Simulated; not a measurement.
# LaNbO4 (I4_1/a): the host for defect calculations

Aim: the runs on the perfect crystal LaNbO4 (I4_1/a) that a defect calculation needs first.

Main program and level: unnamed code; plane-wave PAW DFT, LDA; relaxation of the defect-free supercell from random displacements, a test of the host's stability.

### Step 1. Set-up

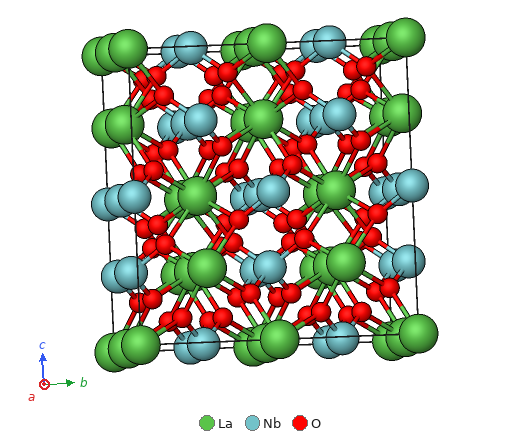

The starting structure, seen slightly off an axis (lanthanum green, niobium teal, oxygen red). Some periodic images of atoms are drawn too.

The cell holds 96 atoms: 16 La, 16 Nb and 64 O. Cell: a = 10.654 Å, b = 10.654 Å, c = 11.315 Å, α = 90.0°, β = 90.0°, γ = 90.0°.

### Step 2. Defect free supercell relaxed from displaced atoms

The input displaces the atoms at random before the relaxation, so that it can leave a symmetric saddle if there is one.

pristine.rattled/input.yaml

```yaml
crystal:
  lattice:
    - [10.6536516905, 0.0, 0.0]
    - [0.0, 10.6536516905, 0.0]
    - [0.0, 0.0, 11.314886271]
  atoms:
    - { symbol: La, position: [0.0, 0.0, 0.0] }
    - { symbol: La, position: [0.25, 0.25, 0.5] }
    - { symbol: La, position: [0.0, 0.25, 0.25] }
    - { symbol: La, position: [0.25, 0.0, 0.75] }
    - { symbol: Nb, position: [0.0, 0.0, 0.5] }
    - { symbol: Nb, position: [0.25, 0.25, 0.0] }
    - { symbol: Nb, position: [0.0, 0.25, 0.75] }
    - { symbol: Nb, position: [0.25, 0.0, 0.25] }
    - { symbol: O, position: [0.084552837, 0.1201668393, 0.4112414456] }
    - { symbol: O, position: [0.334552837, 0.3701668393, 0.9112414456] }
    - { symbol: O, position: [0.1298331607, 0.084552837, 0.1612414456] }
    - { symbol: O, position: [0.3798331607, 0.334552837, 0.6612414456] }
    - { symbol: O, position: [0.1201668393, 0.165447163, 0.6612414456] }
    - { symbol: O, position: [0.3701668393, 0.415447163, 0.1612414456] }
    - { symbol: O, position: [0.165447163, 0.1298331607, 0.9112414456] }
    - { symbol: O, position: [0.415447163, 0.3798331607, 0.4112414456] }
    - { symbol: O, position: [0.084552837, 0.3701668393, 0.8387585544] }
    - { symbol: O, position: [0.334552837, 0.1201668393, 0.3387585544] }
    - { symbol: O, position: [0.1298331607, 0.334552837, 0.0887585544] }
    - { symbol: O, position: [0.3798331607, 0.084552837, 0.5887585544] }
    - { symbol: O, position: [0.1201668393, 0.415447163, 0.5887585544] }
    - { symbol: O, position: [0.3701668393, 0.165447163, 0.0887585544] }
    - { symbol: O, position: [0.165447163, 0.3798331607, 0.3387585544] }
    - { symbol: O, position: [0.415447163, 0.1298331607, 0.8387585544] }
    - { symbol: La, position: [0.0, 0.5, 0.0] }
    - { symbol: La, position: [0.25, 0.75, 0.5] }
    - { symbol: La, position: [0.0, 0.75, 0.25] }
    - { symbol: La, position: [0.25, 0.5, 0.75] }
    - { symbol: Nb, position: [0.0, 0.5, 0.5] }
    - { symbol: Nb, position: [0.25, 0.75, 0.0] }
[... 60 atom lines left out ...]
    - { symbol: O, position: [0.6298331607, 0.834552837, 0.0887585544] }
    - { symbol: O, position: [0.8798331607, 0.584552837, 0.5887585544] }
    - { symbol: O, position: [0.6201668393, 0.915447163, 0.5887585544] }
    - { symbol: O, position: [0.8701668393, 0.665447163, 0.0887585544] }
    - { symbol: O, position: [0.665447163, 0.8798331607, 0.3387585544] }
    - { symbol: O, position: [0.915447163, 0.6298331607, 0.8387585544] }
basis:
  ecutwfc: 420
  xc_grid: 2
hamiltonian:
  xc: lda
kpoints:
  mp_grid: { grid: [1, 1, 1] }
scf:
  occupations: { method: fermi_dirac, width: 0.01 }
  max_iter: 80
output:
  forces: true
relax:
  f_tol: 0.01
  max_steps: 120
  random_displacement: { amplitude: 0.08, seed: 57 }
checkpoint:
  write: "../pristine.rattled.run"
  compress: false
  write_wavefunctions: false
  write_every: 100000
```

The run is started by

```
$ dft run input.yaml --threads 4 --pin off --max-ram 7536MiB --backend cpu --events-out ev --progress --plain --runs-dir out
```

Numbers of over 12 decimals in the logs are rounded to 6 here.

What it wrote:

```text
[... repeated set-up lines and file paths are left out, and long positions are rounded to six places ...]
Engine: dft, aarch64-unknown-linux-gnu
Pseudopotentials: kind: paw
Pseudopotential: La, paw, valence charge 11, recommended cutoff 420 eV (normal), La.paw
Pseudopotential: Nb, paw, valence charge 13, recommended cutoff 420 eV (normal), Nb.paw
Pseudopotential: O, paw, valence charge 6, recommended cutoff 420 eV (normal), O.paw
Functional definition: SPW92
  exchange = slater_x
  correlation = pw_c
Crystal: 96 atoms, lattice volume = 1284.243 Å³
Basis set: ecut = 420 eV, 25065 PW (Γ), exchange–correlation on 144×144×160 points (8 copies of the dense FFT grid, shifted against one another)
Bands: 480, of which v1, the nominal top of the filled ones, is band 384 counted from 1 (383 counted from 0)
Symmetry: 1 space group operations
k-points: 1
Non-local potential: La, projectors of the file, l = 0: 3, l = 1: 2, l = 2: 2, l = 3: 3
Non-local potential: Nb, projectors of the file, l = 0: 3, l = 1: 2, l = 2: 2, l = 3: 1
Non-local potential: O, projectors of the file, l = 0: 2, l = 1: 2, l = 2: 1
PAW form: soft (Blöchl's): semilocal exchange-correlation on the pseudo side does not see the compensation charge
PAW frozen core: La, regenerated for the run's functional, and the local potential with it (the file was generated under x = pbe(κ = 0.804, μ = 0.219515), c = pbe(β = 0.066725))
PAW frozen core: Nb, regenerated for the run's functional, and the local potential with it (the file was generated under x = pbe(κ = 0.804, μ = 0.219515), c = pbe(β = 0.066725))
PAW frozen core: O, regenerated for the run's functional, and the local potential with it (the file was generated under x = pbe(κ = 0.804, μ = 0.219515), c = pbe(β = 0.066725))
PAW one-centre angular grid: La, 590 points (default); XC on 64 Gauss nodes
PAW one-centre angular grid: Nb, 590 points (default); XC on 64 Gauss nodes
PAW one-centre angular grid: O, 110 points (default); XC on 64 Gauss nodes
Initial density: superposition of atomic densities (neutral atoms: chi_scale 0, normalization atom), corrected by the library's trained network
Initial wavefunctions: pseudopotential atomic-orbital guess
Functional: x = slater, c = lda
SCF iter   1: F=—  HF=-203978.391577 eV  |F-HF|=—  |Δ(HF+E_count)|=         —  Δρ=1.81e-2  dr2=4.02e0  ethr=1.77e-3  ⟨swp⟩=6.0  Hψ=1897  notcnv=0  defer=72
preconditioner: auto → Resta (q_TF=auto, 2.504 Å⁻¹)  ε∞=5.9  [insulator: Δε(μ)=3.194 eV  Ē_g=11.531 eV  σ=0.010 eV  W_gap=1.00  n_scr=356 (ndim 8)  ℏωp=25.5 eV  f_vac=0.025  D(μ)=0.00/eV (n_scr^D=0)  ε∞_Penn≈5.9]
SCF iter   2: F=—  HF=-203977.594811 eV  |F-HF|=—  |Δ(HF+E_count)|=   7.97e-1  Δρ=6.95e-3  dr2=4.29e-1  ethr=5.24e-4  ⟨swp⟩=2.0  Hψ=860  notcnv=0  defer=92
SCF iter   3: F=—  HF=-203977.511921 eV  |F-HF|=—  |Δ(HF+E_count)|=   8.29e-2  Δρ=2.61e-3  dr2=5.66e-2  ethr=5.58e-5  ⟨swp⟩=2.0  Hψ=698  notcnv=0  defer=92
SCF iter   4: F=—  HF=-203977.500171 eV  |F-HF|=—  |Δ(HF+E_count)|=   1.18e-2  Δρ=9.24e-4  dr2=1.03e-2  ethr=7.36e-6  ⟨swp⟩=4.0  Hψ=589  notcnv=0  defer=92
SCF iter   5: F=—  HF=-203977.498370 eV  |F-HF|=—  |Δ(HF+E_count)|=   1.80e-3  Δρ=2.84e-4  dr2=1.22e-3  ethr=1.34e-6  ⟨swp⟩=2.0  Hψ=696  notcnv=0  defer=92
SCF iter   6: F=—  HF=-203977.499112 eV  |F-HF|=—  |Δ(HF+E_count)|=   7.42e-4  Δρ=9.18e-5  dr2=1.29e-4  ethr=1.59e-7  ⟨swp⟩=2.0  Hψ=723  notcnv=0  defer=92
SCF iter   7: F=—  HF=-203977.499139 eV  |F-HF|=—  |Δ(HF+E_count)|=   2.75e-5  Δρ=8.76e-5  dr2=9.13e-5  ethr=1.68e-8  ⟨swp⟩=2.0  Hψ=771  notcnv=0  defer=92
SCF iter   8: F=-203977.499125 eV  HF=-203977.499125 eV  |F-HF|=3.39e-7  |Δ(HF+E_count)|=   1.47e-5  Δρ=1.29e-5  dr2=2.08e-6  ethr=3.26e-10  ⟨swp⟩=4.0  Hψ=1944  notcnv=0
SCF 1 converged in 8 iterations: F = -203977.499125 eV  dr2 = 2.08e-6
  greatest PAW one-centre occupation: 0.998 electrons in one spin orbital (limit 2), on the Nb atom at site 52 (counted from 0), in its partial waves of l = 0
relax step   1: F+E_penalty+E_count = -203977.49912505 eV  Δ(F+E_penalty+E_count) = +0.000e0 eV  max|allowed force component| = 5.708e0 eV/Å  Δτ_max = 0.0000 Å  (8 SCF iters, dr2 threshold 2.50e-6 eV, accepted)
[... the SCF cycles and remarks between the steps are left out from here to the last step ...]
relax step   2: F+E_penalty+E_count = -203981.21402080 eV  Δ(F+E_penalty+E_count) = -3.715e0 eV  max|allowed force component| = 1.681e0 eV/Å  Δτ_max = 0.1947 Å  (7 SCF iters, dr2 threshold 1.00e-4 eV, accepted)
relax step   3: F+E_penalty+E_count = -203982.73803776 eV  Δ(F+E_penalty+E_count) = -1.524e0 eV  max|allowed force component| = 9.312e-2 eV/Å  Δτ_max = 0.1236 Å  (7 SCF iters, dr2 threshold 1.00e-4 eV, accepted)
relax step   4: F+E_penalty+E_count = -203982.75214002 eV  Δ(F+E_penalty+E_count) = -1.410e-2 eV  max|allowed force component| = 9.649e-3 eV/Å  Δτ_max = 0.0265 Å  (7 SCF iters, dr2 threshold 5.42e-7 eV, accepted)
iter 1 solved again at ethr=1.24e-11 eV; its pass at ethr=3.10e-3 eV (dr2=9.55e-8 eV) is discarded
SCF iter   1: F=—  HF=-203982.752140 eV  |F-HF|=—  |Δ(HF+E_count)|=         —  Δρ=2.73e-6  dr2=9.56e-8  ethr=1.24e-11  ⟨swp⟩=1.0  Hψ=1112  notcnv=0  defer=85
SCF iter   2: F=-203982.752140 eV  HF=-203982.752140 eV  |F-HF|=9.60e-10  |Δ(HF+E_count)|=   5.97e-9  Δρ=1.60e-6  dr2=3.88e-8  ethr=1.24e-11  ⟨swp⟩=3.0  Hψ=1252  notcnv=0
SCF 5 converged in 2 iterations: F = -203982.752140 eV  dr2 = 3.88e-8
relax step   5: F+E_penalty+E_count = -203982.75214004 eV  Δ(F+E_penalty+E_count) = -1.592e-8 eV  max|allowed force component| = 9.651e-3 eV/Å  Δτ_max = 0.0000 Å  (2 SCF iters, accepted)
SCF converged after 2 iterations
Free energy (F): -203982.752140 eV
Harris-Foulkes:  -203982.752140 eV  (|F-HF|=9.60e-10)
Internal energy: -203982.752140 eV  (E = F + TS)
E sigma→0 (E₀):  -203982.752140 eV
Fermi energy:    11.103853 eV
--- Per-component energies (eV) ---
  E_band       = -2652.541769
  E_kinetic    = 20604.247664
  E_local      = -42015.755166  (includes V_loc(G=0)·N_el)
  E_nonlocal   = 6727.875708
  E_hartree    = 14497.665193
  E_xc         = -9672.598666
  E_vxc        = -11762.767149  (∫ρ·V_xc dr)
  E_paw        = -140755.799918  (= ΣΔE_a)
  E_vpaw       = -5201.635001  (= ΣTr[D̂ρ^β])
  E_aug_tail   = 0.159941  (compensation charges beyond the density's cutoff)
  E_ewald      = -53386.724442
  E_core_change = 18.177546  (= ΣΔE_core)
  E_smearing   = -0.000000  (= −TS)
  E_closure    = -0.000000  (closes the sum)
  Σ components = -203982.752140   (vs F -203982.752140, Δ=0.00e0)
--- Forces (eV/Å), atoms counted from 1 ---
  atom   1  La    -0.00191530     0.00099109     0.00346812
[...]
atom  12  O     -0.00331023    -0.00028160     0.00011178
  atom  13  O      0.00410733    -0.00161980     0.00006710
  atom  14  O     -0.00209859     0.00145119     0.00365194
  atom  15  O      0.00161961    -0.00575772     0.00027142
  atom  16  O      0.00118422    -0.00692931     0.00209503
  atom  17  O      0.00108102     0.00039340     0.00188176
  atom  18  O      0.00077987     0.00198480     0.00304529
  atom  19  O     -0.00158248    -0.00038963    -0.00454003
  atom  20  O     -0.00220299    -0.00114666    -0.00130775
  atom  21  O      0.00779856    -0.00435865     0.00052975
  atom  22  O     -0.00102530     0.00346199     0.00275697
  atom  23  O     -0.00001292    -0.00330781    -0.00163467
  atom  24  O     -0.00334709    -0.00675455    -0.00023044
  atom  25  La    -0.00341985    -0.00216959     0.00388858
  atom  26  La     0.00125945    -0.00211530    -0.00405229
  atom  27  La     0.00176467    -0.00308930    -0.00243300
  atom  28  La     0.00145036    -0.00190776     0.00127938
  atom  29  Nb    -0.00604200    -0.00160063    -0.00308588
  atom  30  Nb     0.00965142     0.00310598     0.00044757
  atom  31  Nb    -0.00590234    -0.00242380     0.00107761
  atom  32  Nb     0.00522653    -0.00164683     0.00143279
  atom  33  O      0.00261574     0.00614006     0.00223224
  atom  34  O     -0.00184988     0.00117909     0.00450631
  atom  35  O     -0.00299474    -0.00366049    -0.00150926
  atom  36  O     -0.00244386     0.00187660     0.00109403
  atom  37  O      0.00242108     0.00317220     0.00401949
  atom  38  O     -0.00123911     0.00058019     0.00006296
  atom  39  O      0.00051889     0.00055356     0.00338862
  atom  40  O     -0.00017379    -0.00426498    -0.00057559
[...]
atom  85  O      0.00050492     0.00586236     0.00146567
  atom  86  O     -0.00094458     0.00357897     0.00037564
  atom  87  O     -0.00038047     0.00011328     0.00072672
  atom  88  O      0.00094646    -0.00022781    -0.00005952
  atom  89  O     -0.00151377     0.00176736     0.00038282
  atom  90  O     -0.00301586     0.00510758     0.00012331
  atom  91  O      0.00105115    -0.00316440    -0.00507057
  atom  92  O     -0.00239301    -0.00195633    -0.00071815
  atom  93  O      0.00247235     0.00191174    -0.00263640
  atom  94  O      0.00564311    -0.00141057     0.00162447
  atom  95  O      0.00023590    -0.00443117    -0.00145532
  atom  96  O      0.00301541     0.00119879    -0.00632864
  max |Σ_I F_I| component: 6.29e-5 eV/Å
--- Relaxed structure (5 steps of the walk, 5 accepted, 0 SCFs on fresh bases) ---
  F+E_penalty+E_count = -203982.75214004 eV   max|allowed force component| = 9.651e-3 eV/Å
  atoms:
    - { symbol: La, position: [-0.000479, 3.393626066977345e-6, 0.000471] }
    - { symbol: La, position: [0.249586, 0.250024, 0.500479] }
    - { symbol: La, position: [-0.000482, 0.249961, 0.250416] }
    - { symbol: La, position: [0.249499, -1.3277868370041686e-5, 0.750501] }
    - { symbol: Nb, position: [-0.000358, -2.4137864538746795e-5, 0.500452] }
    - { symbol: Nb, position: [0.249613, 0.250080, 0.000380] }
    - { symbol: Nb, position: [-0.000319, 0.249987, 0.750987] }
    - { symbol: Nb, position: [0.249601, 5.7240659598592854e-5, 0.250059] }
    - { symbol: O, position: [0.083723, 0.120564, 0.411869] }
    - { symbol: O, position: [0.334213, 0.370328, 0.911803] }
    - { symbol: O, position: [0.129197, 0.084540, 0.161506] }
    - { symbol: O, position: [0.379594, 0.334427, 0.661840] }
    - { symbol: O, position: [0.119631, 0.165748, 0.661834] }
    - { symbol: O, position: [0.370059, 0.415616, 0.161890] }
    - { symbol: O, position: [0.164798, 0.130256, 0.911439] }
    - { symbol: O, position: [0.415252, 0.379805, 0.411892] }
    - { symbol: O, position: [0.084243, 0.370632, 0.839178] }
    - { symbol: O, position: [0.333603, 0.120462, 0.338823] }
    - { symbol: O, position: [0.129600, 0.334589, 0.089344] }
    - { symbol: O, position: [0.379037, 0.084372, 0.589193] }
    - { symbol: O, position: [0.120008, 0.415931, 0.588914] }
    - { symbol: O, position: [0.369701, 0.165371, 0.089055] }
    - { symbol: O, position: [0.165006, 0.380071, 0.339283] }
    - { symbol: O, position: [0.415093, 0.129803, 0.839293] }
    - { symbol: La, position: [-0.000117, 0.500167, 0.000527] }
    - { symbol: La, position: [0.249799, 0.750121, 0.500419] }
    - { symbol: La, position: [-0.000210, 0.750168, 0.250487] }
    - { symbol: La, position: [0.249848, 0.500134, 0.750401] }
    - { symbol: Nb, position: [-0.000151, 0.499958, 0.499899] }
    - { symbol: Nb, position: [0.249766, 0.750030, 0.000807] }
    - { symbol: Nb, position: [-7.947391971044623e-5, 0.749933, 0.750481] }
    - { symbol: Nb, position: [0.249762, 0.500099, 0.250523] }
    - { symbol: O, position: [0.084416, 0.620351, 0.411423] }
    - { symbol: O, position: [0.333829, 0.870250, 0.911837] }
    - { symbol: O, position: [0.130000, 0.584888, 0.161492] }
    - { symbol: O, position: [0.379430, 0.834578, 0.661598] }
    - { symbol: O, position: [0.120377, 0.665837, 0.661770] }
    - { symbol: O, position: [0.370081, 0.915450, 0.161734] }
    - { symbol: O, position: [0.165527, 0.629974, 0.911725] }
    - { symbol: O, position: [0.415550, 0.879821, 0.411891] }
    - { symbol: O, position: [0.083908, 0.870419, 0.839249] }
    - { symbol: O, position: [0.334357, 0.620212, 0.339260] }
    - { symbol: O, position: [0.129652, 0.834791, 0.089454] }
    - { symbol: O, position: [0.380010, 0.584672, 0.589292] }
    - { symbol: O, position: [0.119920, 0.915689, 0.589214] }
    - { symbol: O, position: [0.370423, 0.665640, 0.089125] }
    - { symbol: O, position: [0.165425, 0.880075, 0.339250] }
    - { symbol: O, position: [0.415761, 0.629667, 0.838902] }
    - { symbol: La, position: [0.499686, -0.000235, 0.000443] }
    - { symbol: La, position: [0.749652, 0.249660, 0.500572] }
    - { symbol: La, position: [0.499580, 0.249801, 0.250491] }
    - { symbol: La, position: [0.749693, -0.000339, 0.750531] }
    - { symbol: Nb, position: [0.499696, -0.000219, 0.501054] }
    - { symbol: Nb, position: [0.749616, 0.249915, 2.9751465497128298e-5] }
    - { symbol: Nb, position: [0.499735, 0.249822, 0.750542] }
    - { symbol: Nb, position: [0.749576, -0.000154, 0.250542] }
    - { symbol: O, position: [0.583923, 0.119765, 0.411923] }
    - { symbol: O, position: [0.834568, 0.370088, 0.911627] }
    - { symbol: O, position: [0.629031, 0.083999, 0.162014] }
    - { symbol: O, position: [0.879466, 0.333922, 0.661912] }
    - { symbol: O, position: [0.619440, 0.164893, 0.661511] }
    - { symbol: O, position: [0.869945, 0.415889, 0.161837] }
    - { symbol: O, position: [0.665124, 0.129432, 0.911571] }
    - { symbol: O, position: [0.914995, 0.379564, 0.411587] }
[...]
- { symbol: La, position: [0.499909, 0.499934, 0.000497] }
    - { symbol: La, position: [0.749947, 0.749727, 0.500540] }
    - { symbol: La, position: [0.499887, 0.749912, 0.250571] }
    - { symbol: La, position: [0.750041, 0.499814, 0.750463] }
    - { symbol: Nb, position: [0.499993, 0.499838, 0.500591] }
    - { symbol: Nb, position: [0.749764, 0.749855, 0.000560] }
    - { symbol: Nb, position: [0.499859, 0.749818, 0.749908] }
    - { symbol: Nb, position: [0.749773, 0.499836, 0.250929] }
[...]
- { symbol: O, position: [0.620276, 0.665060, 0.661554] }
    - { symbol: O, position: [0.869954, 0.915660, 0.161769] }
    - { symbol: O, position: [0.665786, 0.629240, 0.911958] }
    - { symbol: O, position: [0.915454, 0.879575, 0.411760] }
    - { symbol: O, position: [0.584053, 0.869679, 0.839220] }
    - { symbol: O, position: [0.834626, 0.619953, 0.339517] }
    - { symbol: O, position: [0.629492, 0.834261, 0.089309] }
    - { symbol: O, position: [0.879965, 0.584164, 0.589172] }
    - { symbol: O, position: [0.619777, 0.914843, 0.589674] }
    - { symbol: O, position: [0.870328, 0.665882, 0.089179] }
    - { symbol: O, position: [0.665599, 0.879392, 0.339338] }
    - { symbol: O, position: [0.915586, 0.629641, 0.839211] }
```

The job ended after 2.3 min (4 threads of Arm Neoverse N1, shared host; peak memory 1.9 GiB).

The steps of the relaxation:

```csv
step,energy less that of the first step (eV),largest force component (eV/Å)
1,0.0000,5.7080
2,-3.7149,1.6812
3,-5.2389,0.0931
4,-5.2530,0.0096
5,-5.2530,0.0097
```

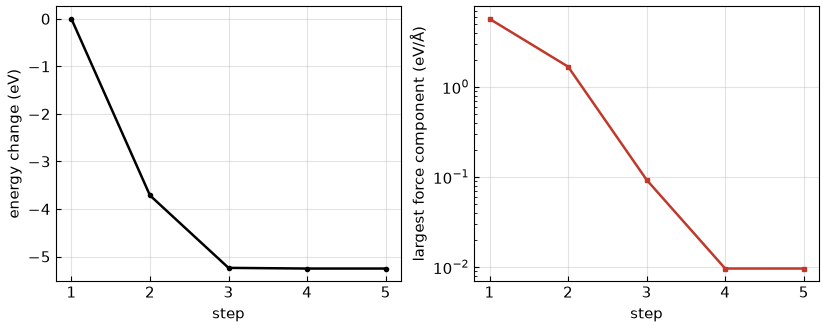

Energy and largest force along the relaxation.

The relaxation ends 55 meV an atom lower than the displaced start, with a largest force component of 0.0097 eV/Å.

### Step 3. Results

| Quantity | Value |
| --- | --- |
| symmetric supercell less the displaced and relaxed one | 0.000 eV |

What this shows: The energy fell by 5.253 eV from the randomly displaced start; against the sites as typed, O18 ends farthest off, by 0.01 Å, once the mean shift is taken out. The displaced cell ends within 0.01 eV of the symmetric one, so no lower structure shows in this supercell. All at zero temperature.

[Logs are printed without paths, hosts, clocks, repeated set-up lines and the standing remarks that a program may print on its own settings, such as how far it seeks lower states.]

[Hosts, paths, dates, database ids (printed as entryN), source tags and the programs' standing remarks are cut or masked in the printed files.]

[Runs of the host that timed out are not shown.]

[For some hosts the program warned that the k-mesh of the response run may be too coarse for force constants and the static dielectric constant; such warnings are not always shown.]
